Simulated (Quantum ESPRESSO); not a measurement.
# Atomic motion in the optical modes of Li₂Se

Li₂Se in the cubic space group Fm3̄m; a = 5.838 Å. Drawn is one of the zone-centre modes. The arrows give direction and relative size of each atom's displacement. Modes computed with LDA in Quantum ESPRESSO (a plane-wave cutoff of 1061 eV and 8 × 8 × 8 k-points), at the computed lattice constants.

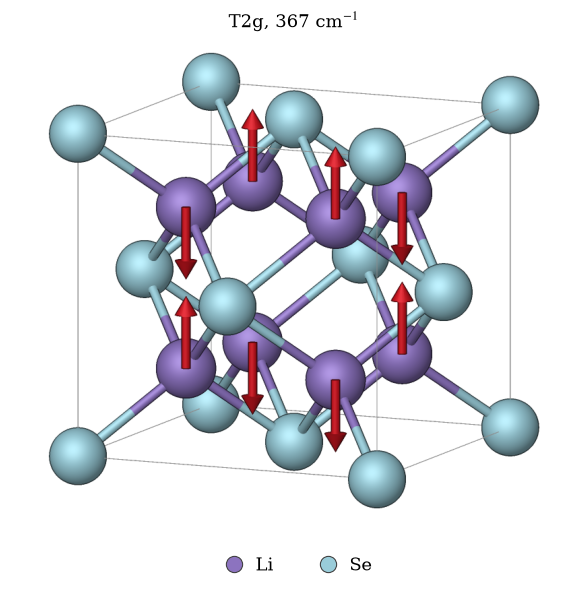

The T2g mode at 367 cm⁻¹ is threefold, so the motion can also point elsewhere; in it only Li atoms move. It is seen in Raman scattering.

Wall times in the study that this comes from, which may hold more runs than are used here (LDA, Li2Se, 3 atoms, k-mesh 8×8×8, cutoff 78 Ry), on shared hosts:

| program | run | hardware | wall time |
| --- | --- | --- | --- |
| Quantum ESPRESSO's pw.x | SCF | 4 MPI ranks of Arm Neoverse V2 | 9.7 s |
| Quantum ESPRESSO's ph.x | phonons by linear response | 4 MPI ranks of Arm Neoverse V2 | 10 min |
| Quantum ESPRESSO's dynmat.x | zone-centre modes, IR and Raman | 1 thread of Arm Neoverse V2 | 0.48 s |

Each time is that of one step. Some steps read the files of earlier runs, which need not all be listed here.

[This study's Quantum ESPRESSO runs used a patched development version (8.0dev).]
